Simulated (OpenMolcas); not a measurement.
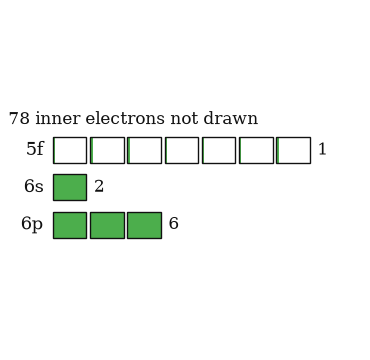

Figure 1. The outer shells of the leading configuration of the lowest level: a box for each of the 2l + 1 orbitals, shaded by the share of the shell that is filled, with the electron count at the right.

## Pa⁴⁺: multiconfigurational calculation

- system: Pa⁴⁺, among 8 point charges of −0.5 e at 2.62 Å, hexagonal bipyramid (D6h), axial distortion 1.04, whose field is part of the energies.
- method: state-averaged CASSCF, active space 1 electron in the shell 5f, basis ANO-RCC-VDZP, DKH2 scalar Hamiltonian, spin-orbit coupling by RASSI with atomic mean-field integrals (OpenMolcas)

### Summary

- outcome: converged
- energy of the lowest spin-free term: −27178.62824 hartree
- energy of the lowest spin-orbit level: −27178.64484 hartree
- largest spread among components of a term: 0.0 cm⁻¹
- hardware: 1 CPU thread, shared host
- wall time: 2.7 s

### Remarks

Limits: point charges have no covalency.

### The input
```
&GATEWAY
Coord
1

Pa 0.0 0.0 0.0
Basis=ANO-RCC-VDZP
Group=XYZ
NoMove
AngMom=0.0 0.0 0.0
AMFI
XField
4 Angstrom 0
2.620000 0.000000 0.000000 -0.500000
1.310000 2.268987 0.000000 -0.500000
1.310000 -2.268987 0.000000 -0.500000
0.000000 0.000000 2.724800 -0.500000
&SEWARD
&RASSCF
FileOrb=start.orb
Symmetry=2
Spin=2
nActEl=1 0 0
Inactive=21 22
Ras2=0 7
CIRoot=7 7 1
SDav=7
CIMx=300
Iter=120 100
PrWF=0.3
OrbListing=Nothing
MaxOrb=0
>>> COPY $Project.JobIph JOB001
&RASSI
NrOfJobIphs=1 7
1 2 3 4 5 6 7
IphNames
JOB001
EJob
SpinOrbit
DIPRint=1.0
SOCoupling=1000.0
Subsets=2
Property=9
'ANGMOM' 1 'ANGMOM' 2 'ANGMOM' 3 'MLTPL  1' 1 'MLTPL  1' 2 'MLTPL  1' 3
'AMFI' 1 'AMFI' 2 'AMFI' 3
SOProperty=3
'ANGMOM' 1 'ANGMOM' 2 'ANGMOM' 3
```

The file start.orb holds starting orbitals from an earlier step. A driver script formed the levels outside the program, from RASSI's spin-orbit matrix and the active-space energies, averaged over the components of each term or state.

Run as:
```bash
OMP_NUM_THREADS=1 MOLCAS_MEM=2252 MOLCAS_PROJECT=a pymolcas a.inp > a.log  # once for each step of the input, in one work folder
```

### Output (extracts)
```
--- SEWARD ---
Basis set label: PA.ANO-RCC...8S7P5D3F1G.

      Electronic valence basis set:
      ------------------
      Associated Effective Charge  91.000000 au
      Associated Actual Charge     91.000000 au
      Nuclear Model: Point charge

      Shell  nPrim  nBasis  Cartesian Spherical Contaminant
         s      27       8        X
         p      24       7        X
         d      18       5                 X
         f      14       3                 X
         g       6       1                 X
                  Relativistic Douglas-Kroll-Hess integrals:
                    - DKH order of Hamiltonian: 2
                    - DKH order of Properties : 0
                  Atomic mean-field integrals
--- RASSCF ---
Wave function specifications:
      -----------------------------

      Number of closed shell electrons          86
      Number of electrons in active shells       1
      Max number of holes in RAS1 space          0
      Max nr of electrons in RAS3 space          0
      Number of inactive orbitals               43
      Number of active orbitals                  7
      Number of secondary orbitals              34
      Spin quantum number                      0.5
      State symmetry                             2
Orbital specifications:
      -----------------------

      Symmetry species                           1   2
                                                ag  au
      Frozen orbitals                            0   0
      Inactive orbitals                         21  22
      Active orbitals                            0   7
      RAS1 orbitals                              0   0
      RAS2 orbitals                              0   7
      RAS3 orbitals                              0   0
      Secondary orbitals                        21  13
      Deleted orbitals                           0   0
      Number of basis functions                 42  42
      Number of CSFs                             7
      Number of root(s) required                 7
      Iter CI   SX   CI       RASSCF       Energy    max ROT     max BLB   max BLB  Level Ln srch  Step   QN
          iter iter root      energy       change     param      element    value   shift minimum  type update
 Nr of preliminary CI iterations:   1
      Total energies have been shifted. Add               -27000.00 au
        1   1    6    0  -178.53527118    0.00E+00   1.63E-01*  21  31 2  2.16E-01*  0.14   0.00    SX    NO
        2   1    6    0  -178.62242273   -8.72E-02*  3.18E-02   19  32 1  6.03E-02*  0.28   0.00    SX    NO
        3   1    5    0  -178.62668726   -4.26E-03*  6.27E-03   20  30 2  1.17E-02*  0.25   0.00    SX    NO
        4   1    5    0  -178.62693731   -2.50E-04*  2.18E-03   19  32 1  3.25E-03*  0.26   0.00    SX    NO
        5   1    4    0  -178.62695334   -1.60E-05* -2.18E-04   20  30 2  7.91E-04*  0.26   0.89    QN   YES
        6   1    4    0  -178.62695443   -1.09E-06*  5.72E-05   20  30 2  1.58E-04*  0.26   1.18    QN   YES
        7   1    3    0  -178.62695448   -4.25E-08*  1.48E-05   20  27 2 -3.46E-05   0.26   1.08    QN   YES
        8   1    3    0  -178.62695448   -2.02E-09   8.83E-06   22  26 2  1.37E-05   0.26   1.49    QN   YES
      Convergence after  8 iterations
        9   1    3    0  -178.62695448   -4.15E-10   8.83E-06   22  26 2  1.60E-06   0.26   1.49    QN   YES
      Natural orbitals and occupation numbers for root  1
      sym 2:   0.000000   0.000000   1.000000  -0.000000   0.000000   0.000000  -0.000000
      Natural orbitals and occupation numbers for root  2
      sym 2:  -0.000000   0.000000   0.000000  -0.000000   1.000000   0.000000  -0.000000
      Natural orbitals and occupation numbers for root  3
      sym 2:  -0.000000   1.000000   0.000000   0.000000   0.000000  -0.000000  -0.000000
::    RASSCF root number  1 Total energy: -27178.62824248
::    RASSCF root number  2 Total energy: -27178.62824248
::    RASSCF root number  3 Total energy: -27178.62822887
::    RASSCF root number  4 Total energy: -27178.62822887
::    RASSCF root number  5 Total energy: -27178.62788267
::    RASSCF root number  6 Total energy: -27178.62433092
::    RASSCF root number  7 Total energy: -27178.62352507
--- RASSI ---
SPIN-FREE ENERGIES:
  (Shifted by EMIN (a.u.) =     -27178.6282424777)

 SF State       Relative EMIN(au)   Rel lowest level(eV)    D:o, cm**(-1)      L_eff

     1             0.0000000000        0.0000000000              0.0000         3.0
     2             0.0000000006        0.0000000158              0.0001         3.0
     3             0.0000136110        0.0003703741              2.9873         3.0
     4             0.0000136118        0.0003703969              2.9875         3.0
     5             0.0003598039        0.0097907616             78.9678         3.0
     6             0.0039115596        0.1064389600            858.4881         3.0
     7             0.0047174054        0.1283671407           1035.3508         3.0
     Dipole printing threshold changed to   1.00000000E+00
Eigenvalues of complex Hamiltonian:
   -----------------------------------
  (Shifted by EMIN (a.u.) =     -27178.6282424777)

 SO State       Relative EMIN(au)   Rel lowest level(eV)    D:o, cm**(-1)     J-value

     1            -0.0165977526        0.0000000000              0.0000         2.1
     2            -0.0165977526        0.0000000000              0.0000         2.1
     3            -0.0165019367        0.0026072844             21.0292         2.5
     4            -0.0165019367        0.0026072844             21.0292         2.5
     5            -0.0131253311        0.0944894039            762.1084         1.2
     6            -0.0131253311        0.0944894039            762.1084         1.2
     7             0.0124806501        0.7912636493           6381.9717         3.2
     8             0.0124806501        0.7912636493           6381.9717         3.2
     9             0.0126910019        0.7969876113           6428.1386         3.5
    10             0.0126910019        0.7969876113           6428.1386         3.5
    11             0.0131733076        0.8101118179           6533.9925         2.6
    12             0.0131733076        0.8101118179           6533.9925         2.6
    13             0.0168960532        0.9114128870           7351.0407         1.4
    14             0.0168960532        0.9114128870           7351.0407         1.4
Weights of the five most important spin-orbit-free states for each spin-orbit state.

 SO State  Total energy (au)           Spin-free states, spin, and weights
 -------------------------------------------------------------------------------------------------------
    1        -0.016598       3 0.5  0.3571    4 0.5  0.3571    1 0.5  0.1429    2 0.5  0.1429    5 0.5  0.0000
    2        -0.016598       3 0.5  0.3571    4 0.5  0.3571    1 0.5  0.1429    2 0.5  0.1429    5 0.5  0.0000
    3        -0.016502       5 0.5  0.4224    2 0.5  0.2888    1 0.5  0.2888    3 0.5  0.0000    4 0.5  0.0000
    4        -0.016502       5 0.5  0.4224    2 0.5  0.2888    1 0.5  0.2888    3 0.5  0.0000    4 0.5  0.0000
    5        -0.013125       6 0.5  0.4183    7 0.5  0.3967    4 0.5  0.0925    3 0.5  0.0925    5 0.5  0.0000
    6        -0.013125       6 0.5  0.4183    7 0.5  0.3967    4 0.5  0.0925    3 0.5  0.0925    5 0.5  0.0000
    7         0.012481       1 0.5  0.3571    2 0.5  0.3571    3 0.5  0.1429    4 0.5  0.1429    5 0.5  0.0000
    8         0.012481       1 0.5  0.3571    2 0.5  0.3571    3 0.5  0.1429    4 0.5  0.1429    5 0.5  0.0000
    9         0.012691       5 0.5  0.5776    2 0.5  0.2112    1 0.5  0.2112    3 0.5  0.0000    4 0.5  0.0000
   10         0.012691       5 0.5  0.5776    2 0.5  0.2112    1 0.5  0.2112    3 0.5  0.0000    4 0.5  0.0000
   11         0.013173       4 0.5  0.4068    3 0.5  0.4068    6 0.5  0.1144    7 0.5  0.0721    5 0.5  0.0000
   12         0.013173       4 0.5  0.4068    3 0.5  0.4068    6 0.5  0.1144    7 0.5  0.0721    5 0.5  0.0000
```

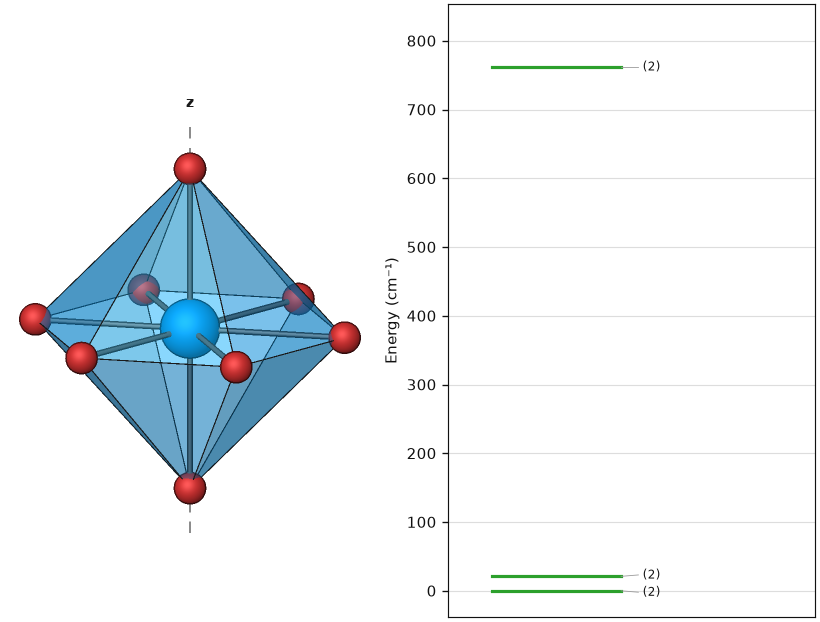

Figure 2. Pa⁴⁺ (5f) among 8 point charges of −0.5 e at 2.62 Å, arranged as: hexagonal bipyramid (D6h), axial distortion 1.04, with its levels. Labels give the representation in O, Td, D4 or D3 as the site allows (double group for half-integer spin) where it could be assigned and, in brackets, the degeneracy; spin-free states, where drawn, share the zero of the spin-orbit levels. The ground level is a Kramers doublet, 100 % from states of spin multiplicity 2, effective J = 2.50, with |mJ| = 3/2 the largest share (100 %). Its principal g values are 0.00, 0.00 and 2.57, easy-axis. The next level lies at 21 cm⁻¹. The lowest J multiplet spreads over 762 cm⁻¹.
